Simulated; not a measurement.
# Ca (Calcium): elastic constants

Aim: for Ca (Calcium), tighten the relaxation for response calculations and compute the elastic constants.

Program: an electronic-structure code. Level of theory: DFT PBEsol, scalar-relativistic, plane waves, PAW. These are calculated values, not measurements.

1 further run of the same task is left out (set aside as unsound or not needed).

## Step 1: Starting point

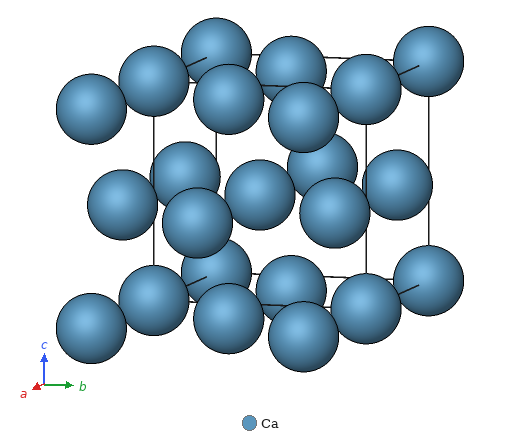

The starting structure, seen slightly off an axis (calcium blue). 2×1×1 cells are drawn. Atoms on the faces are drawn again on the opposite ones. The cell drawn here is the conventional one.

As a file:

```
CELL_PARAMETERS angstrom
0.00000 2.72732 2.72732
2.72732 0.00000 2.72732
2.72732 2.72732 0.00000
ATOMIC_POSITIONS crystal
Ca 0.00000 0.00000 0.00000
```

It is the result of an earlier relaxation at this level (volume 40.57 Å³/atom; gap on the mesh: none (metal)).

## Step 2: A stricter relaxation, with the smearing for a metal

The response runs start from a cell at rest, found with their own mesh and filling of the bands.

Input file input.yaml:

```yaml
crystal:
  lattice:
    - [0.0, 2.7273233671, 2.7273233671]
    - [2.7273233671, 0.0, 2.7273233671]
    - [2.7273233671, 2.7273233671, 0.0]
  atoms:
    - { symbol: Ca, position: [0.0, 0.0, 0.0] }
basis:
  ecutwfc: 420
kpoints:
  mp_grid: { grid: [16, 16, 16] }
hamiltonian:
  xc: pbesol
scf:
  occupations: { method: fermi_dirac, width: 0.15 }
output:
  forces: true
  stress: true
  eigenvalues: true
relax:
  adjacent_minimum: "off"
  f_tol: 0.001
  max_steps: 60
  cell: { stress_tol: 0.01 }
```

On the command line:

```
dft run input.yaml --threads 1 --pin off --max-ram 2560MiB --backend cpu --events-out ev --progress --plain --runs-dir out
```

The log of the run:

```text
Warning: RAYON_NUM_THREADS=1 ignored (pool sized by the plan → 1); use --threads N
Engine: dft, x86_64-unknown-linux-gnu
Pseudopotentials: kind: paw
Pseudopotential: Ca, paw, valence charge 10, recommended cutoff 420 eV (normal), Ca.paw
Functional definition: PBEsol
  exchange = pbesol_x
  correlation = pbesol_c
Crystal: 1 atoms, lattice volume = 40.573 Å³
Basis set: ecut = 420 eV, 821 PW (Γ), exchange–correlation on 54×54×54 points (8 copies of the dense FFT grid, shifted against one another)
Bands: 9, of which v1, the nominal top of the filled ones, is band 5 counted from 1 (4 counted from 0)
Symmetry: 48 space group operations
Space group: Fm-3m (ITA 225), of the structure as read, at distance tolerance 3.4e-5 Å
k-points: 145 of 4096
Non-local potential: Ca, projectors of the file, l = 0: 3, l = 1: 2, l = 2: 2
PAW form: soft (Blöchl's): semilocal exchange-correlation on the pseudo side does not see the compensation charge
PAW frozen core: Ca, regenerated for the run's functional, and the local potential with it (the file was generated under x = pbe(κ = 0.804, μ = 0.2195149727645171), c = pbe(β = 0.06672455060314922))
PAW one-centre angular grid: Ca, 110 points (default); XC on 64 Gauss nodes
Initial density: superposition of atomic densities (neutral atoms: chi_scale 0, normalization atom), corrected by the library's trained network
Initial wavefunctions: pseudopotential atomic-orbital guess
Functional: x = pbesol(κ = 0.804, μ = 0.12345679012345678), c = pbesol(β = 0.046)
SCF iter   1: F=—  HF=-1793.778685 eV  |F-HF|=—  |Δ(HF+E_count)|=         —  Δρ=1.93e-3  dr2=1.20e-3  ethr=1.77e-3  ⟨swp⟩=5.6  Hψ=10324  notcnv=0
preconditioner: auto → none  [metal: Δε(μ)=0.016 eV  Ē_g=3.642 eV  σ=0.150 eV  W_gap=0.03  n_scr=8 (ndim 8)  ℏωp=8.2 eV  f_vac=0.000  D(μ)=1.19/eV (n_scr^D=14)  sad-step TF]
SCF iter   2: F=—  HF=-1793.778350 eV  |F-HF|=—  |Δ(HF+E_count)|=   3.35e-4  Δρ=9.01e-4  dr2=2.66e-4  ethr=1.20e-5  ⟨swp⟩=2.4  Hψ=3125  notcnv=0
SCF iter   3: F=—  HF=-1793.778300 eV  |F-HF|=—  |Δ(HF+E_count)|=   5.00e-5  Δρ=1.31e-4  dr2=5.32e-6  ethr=2.66e-6  ⟨swp⟩=2.8  Hψ=2401  notcnv=0
SCF iter   4: F=—  HF=-1793.778301 eV  |F-HF|=—  |Δ(HF+E_count)|=   6.91e-7  Δρ=2.38e-5  dr2=2.62e-7  ethr=5.32e-8  ⟨swp⟩=2.1  Hψ=2068  notcnv=0
iter 5 did not close the SCF: its close was put off for the readings that it lacked (scf_convergence_deferred on its scf_iter line)
SCF iter   5: F=-1793.778301 eV  HF=-1793.778301 eV  |F-HF|=6.51e-9  |Δ(HF+E_count)|=   1.14e-7  Δρ=3.88e-6  dr2=1.02e-8  ethr=2.62e-9  ⟨swp⟩=2.1  Hψ=2070  notcnv=0
SCF iter   6: F=-1793.778301 eV  HF=-1793.778301 eV  |F-HF|=7.41e-11  |Δ(HF+E_count)|=   4.07e-9  Δρ=4.12e-7  dr2=1.16e-10  ethr=1.02e-10  ⟨swp⟩=1.7  Hψ=4266  notcnv=0
the search or the solves at the SCF's close seem to have found levels that the self-consistency loop had missed (the run counts 1). By its estimate they hold under 1e-12 electrons; where the run keeps them, the occupations were computed again with them
SCF 1 converged in 6 iterations: F = -1793.778301 eV  dr2 = 1.16e-10
relax step   1: F+E_penalty+E_count = -1793.77830063 eV  Δ(F+E_penalty+E_count) = +0.000e0 eV  max|allowed force component| = 0.000e0 eV/Å  Δτ_max = 0.0000 Å  P = +0.048 GPa  Ω = 40.573 Å³  (6 SCF iters, dr2 threshold 1.00e-7 eV, accepted)
Crystal: 1 atoms, lattice volume = 40.623 Å³
Initial density: handed on by an earlier stage of this run
Initial wavefunctions: those handed on with the density
iter 1 solved again at ethr=1.50e-9 eV; its pass at ethr=3.10e-3 eV (dr2=1.50e-7 eV) is discarded
SCF iter   1: F=—  HF=-1793.778311 eV  |F-HF|=—  |Δ(HF+E_count)|=         —  Δρ=1.53e-5  dr2=1.21e-7  ethr=1.50e-9  ⟨swp⟩=2.2  Hψ=10644  notcnv=0
preconditioner: auto → none  [metal: Δε(μ)=0.016 eV  Ē_g=3.618 eV  σ=0.150 eV  W_gap=0.03  n_scr=8 (ndim 8)  ℏωp=8.2 eV  f_vac=0.000  D(μ)=1.20/eV (n_scr^D=14)]
SCF iter   2: F=—  HF=-1793.778312 eV  |F-HF|=—  |Δ(HF+E_count)|=   8.80e-7  Δρ=8.27e-6  dr2=2.68e-8  ethr=1.21e-9  ⟨swp⟩=1.5  Hψ=1511  notcnv=0
SCF iter   3: F=-1793.778312 eV  HF=-1793.778312 eV  |F-HF|=2.00e-10  |Δ(HF+E_count)|=   4.53e-9  Δρ=1.26e-6  dr2=5.59e-10  ethr=5.85e-11  ⟨swp⟩=3.0  Hψ=4530  notcnv=0
SCF 2 converged in 3 iterations: F = -1793.778312 eV  dr2 = 5.59e-10
relax step   2: F+E_penalty+E_count = -1793.77831184 eV  Δ(F+E_penalty+E_count) = -1.121e-5 eV  max|allowed force component| = 0.000e0 eV/Å  Δτ_max = 0.0000 Å  P = +0.026 GPa  Ω = 40.623 Å³  energy of the carried Pulay correction = -2.624e-7 eV  (3 SCF iters, dr2 threshold 5.85e-9 eV, accepted)
Crystal: 1 atoms, lattice volume = 40.681 Å³
iter 1 solved again at ethr=2.25e-9 eV; its pass at ethr=3.10e-3 eV (dr2=2.25e-7 eV) is discarded
SCF iter   1: F=—  HF=-1793.778315 eV  |F-HF|=—  |Δ(HF+E_count)|=         —  Δρ=1.87e-5  dr2=1.82e-7  ethr=2.25e-9  ⟨swp⟩=2.2  Hψ=10625  notcnv=0
preconditioner: auto → none  [metal: Δε(μ)=0.016 eV  Ē_g=3.615 eV  σ=0.150 eV  W_gap=0.03  n_scr=8 (ndim 8)  ℏωp=8.2 eV  f_vac=0.000  D(μ)=1.20/eV (n_scr^D=14)]
SCF iter   2: F=—  HF=-1793.778316 eV  |F-HF|=—  |Δ(HF+E_count)|=   8.79e-7  Δρ=1.01e-5  dr2=4.02e-8  ethr=1.82e-9  ⟨swp⟩=1.6  Hψ=1530  notcnv=0
SCF iter   3: F=-1793.778316 eV  HF=-1793.778316 eV  |F-HF|=2.83e-10  |Δ(HF+E_count)|=   7.44e-9  Δρ=1.59e-6  dr2=8.73e-10  ethr=1.72e-11  ⟨swp⟩=3.0  Hψ=4715  notcnv=0
SCF 3 converged in 3 iterations: F = -1793.778316 eV  dr2 = 8.73e-10
relax step   3: F+E_penalty+E_count = -1793.77831634 eV  Δ(F+E_penalty+E_count) = -4.498e-6 eV  max|allowed force component| = 0.000e0 eV/Å  Δτ_max = 0.0000 Å  P = +0.000 GPa  Ω = 40.681 Å³  energy of the carried Pulay correction = -5.737e-7 eV  (3 SCF iters, dr2 threshold 1.72e-9 eV, accepted)
Initial wavefunctions: pseudopotential atomic-orbital guess (no wavefunctions were taken with the density)
iter 1 solved again at ethr=3.59e-8 eV; its pass at ethr=3.10e-3 eV (dr2=3.59e-6 eV) is discarded
SCF iter   1: F=—  HF=-1793.778317 eV  |F-HF|=—  |Δ(HF+E_count)|=         —  Δρ=2.07e-6  dr2=1.04e-9  ethr=3.59e-8  ⟨swp⟩=3.4  Hψ=14776  notcnv=0
SCF iter   2: F=—  HF=-1793.778317 eV  |F-HF|=—  |Δ(HF+E_count)|=   6.33e-8  Δρ=9.20e-7  dr2=1.26e-10  ethr=1.04e-11  ⟨swp⟩=2.0  Hψ=2062  notcnv=0
SCF iter   3: F=—  HF=-1793.778317 eV  |F-HF|=—  |Δ(HF+E_count)|=  3.37e-11  Δρ=2.83e-7  dr2=1.21e-11  ethr=1.26e-12  ⟨swp⟩=1.0  Hψ=1305  notcnv=0
SCF iter   4: F=-1793.778317 eV  HF=-1793.778317 eV  |F-HF|=0.00e0  |Δ(HF+E_count)|=  4.09e-12  Δρ=5.79e-9  dr2=6.04e-15  ethr=1.00e-12  ⟨swp⟩=3.4  Hψ=5099  notcnv=0
SCF 4 converged in 4 iterations: F = -1793.778317 eV  dr2 = 6.04e-15
relax step   4: F+E_penalty+E_count = -1793.77831685 eV  Δ(F+E_penalty+E_count) = -5.158e-7 eV  max|allowed force component| = 0.000e0 eV/Å  Δτ_max = 0.0000 Å  P = +0.000 GPa  Ω = 40.681 Å³  stress off target by 1.10e-4 GPa  SCF on the basis re-selected at this cell (its energy is not comparable with the rows above)  (4 SCF iters)
basis re-selected at this cell: Δ(F+E_penalty+E_count) = -5.158e-7 eV, ΔP = +0.000 GPa vs the last step (what re-selecting the basis moved, of the pressure what is left beyond the Pulay correction that the steps carried, after the strain that the cell walked since its last selection, with what the two solves' SCF thresholds leave and, on support functions, any second-order correction that the steps lacked; it is no measure of the basis error at this ecutwfc). This SCF's stress stands 1.10e-4 GPa from its target on what of the cell is left free (relax.cell.stress_tol is 1.00e-2 GPa) and its largest allowed force component is 0.00e0 eV/Å (relax.f_tol is 1.00e-3 eV/Å): within both
SCF converged after 4 iterations
Free energy (F): -1793.778317 eV
Harris-Foulkes:  -1793.778317 eV  (|F-HF|=0.00e0)
Internal energy: -1793.689513 eV  (E = F + TS)
E sigma→0 (E₀):  -1793.733915 eV
Entropy (-TS):   -0.088804 eV (-88.804 meV/atom)
Fermi energy:    5.122653 eV
--- Per-component energies (eV) ---
  E_band       = -171.626689
  E_kinetic    = 275.604385
  E_local      = -838.071031  (includes V_loc(G=0)·N_el)
  E_nonlocal   = 64.733769
  E_hartree    = 279.597380
  E_xc         = -134.304904
  E_vxc        = -168.275946  (∫ρ·V_xc dr)
  E_paw        = -836.727648  (= ΣΔE_a)
  E_vpaw       = -64.812620  (= ΣTr[D̂ρ^β])
  E_aug_tail   = -0.000006  (compensation charges beyond the density's cutoff)
  E_ewald      = -604.640252
  E_core_change = 0.118794  (= ΣΔE_core)
  E_smearing   = -0.088804  (= −TS)
  E_closure    = 0.000000  (closes the sum)
  Σ components = -1793.778317   (vs F -1793.778317, Δ=0.00e0)
--- Forces (eV/Å), atoms counted from 1 ---
  atom   1  Ca    -0.00000000     0.00000000    -0.00000000
  max |Σ_I F_I| component: 2.05e-32 eV/Å
--- Stress (GPa, compression-positive) ---
        0.000110       0.000000       0.000000
        0.000000       0.000110       0.000000
        0.000000       0.000000       0.000110
  P = ⅓ Tr σ = 0.0001 GPa (0.001 kbar)
--- Band table (eV; the first three rows and the last of 145) ---
  k-point 0: bands = ["-36.6153", "-17.6053", "-17.6053", "-17.6053", "1.0352", "7.5164", "7.5164", "7.5164", "8.6445"]
  k-point 1: bands = ["-36.6146", "-17.6115", "-17.6061", "-17.6061", "1.1043", "7.4398", "7.5437", "7.5437", "8.6199"]
  k-point 2: bands = ["-36.6128", "-17.6293", "-17.6085", "-17.6085", "1.3088", "7.2290", "7.6113", "7.6113", "8.5677"]
  k-point 144: bands = ["-36.5933", "-17.7105", "-17.7105", "-17.6654", "5.3134", "5.8393", "5.8393", "7.7744", "9.5611"]
--- Relaxed structure (3 steps of the walk, 3 accepted, 1 SCFs on fresh bases) ---
  F+E_penalty+E_count = -1793.77831685 eV   max|allowed force component| = 0.000e0 eV/Å   (the final SCF, on the basis selected at the relaxed cell)
  cell:  # Å, volume = 40.6811 Å³
    - [6.792170727443829e-34, 2.729738393057421, 2.729738393057421]
    - [2.729738393057421, 7.897826650988165e-34, 2.729738393057421]
    - [2.729738393057421, 2.729738393057421, 9.976778248003574e-34]
  atoms:
    - { symbol: Ca, position: [0.0, 0.0, 0.0] }
```

It took 8.8 s on 1 thread of Intel Xeon 6975P-C (Granite Rapids), shared host; peak memory 0.4 GiB.

Relaxation path:

```
step  energy from step 1 (eV/cell)  largest force component (eV/Å)  pressure (GPa)  volume (Å³)
   1                        0.0000                          0.0000            0.05        40.57
   2                        0.0000                          0.0000            0.03        40.62
   3                        0.0000                          0.0000            0.00        40.68
   4                        0.0000                          0.0000            0.00        40.68
```

Step 1 is the start. Step 4 repeats the geometry before it on a plane-wave basis chosen anew for that cell, so its energy need not be comparable with the rows above.

Lengths and angles in the start's conventional setting:

|  | before | after | change |
| --- | --- | --- | --- |
| a (Å) | 5.455 | 5.459 | +0.1 % |
| b (Å) | 5.455 | 5.459 | +0.1 % |
| c (Å) | 5.455 | 5.459 | +0.1 % |
| volume (Å³/atom) | 40.57 | 40.68 | +0.3 % |
| shortest distance (Å) | 3.857 | 3.860 | +0.1 % |
| space group (0.01 Å) | Fm-3m | Fm-3m | same |

Forces and stress were held to the start's 48 operations: a distortion of lower symmetry was not tested.

(Continued in part 2 of 2.)
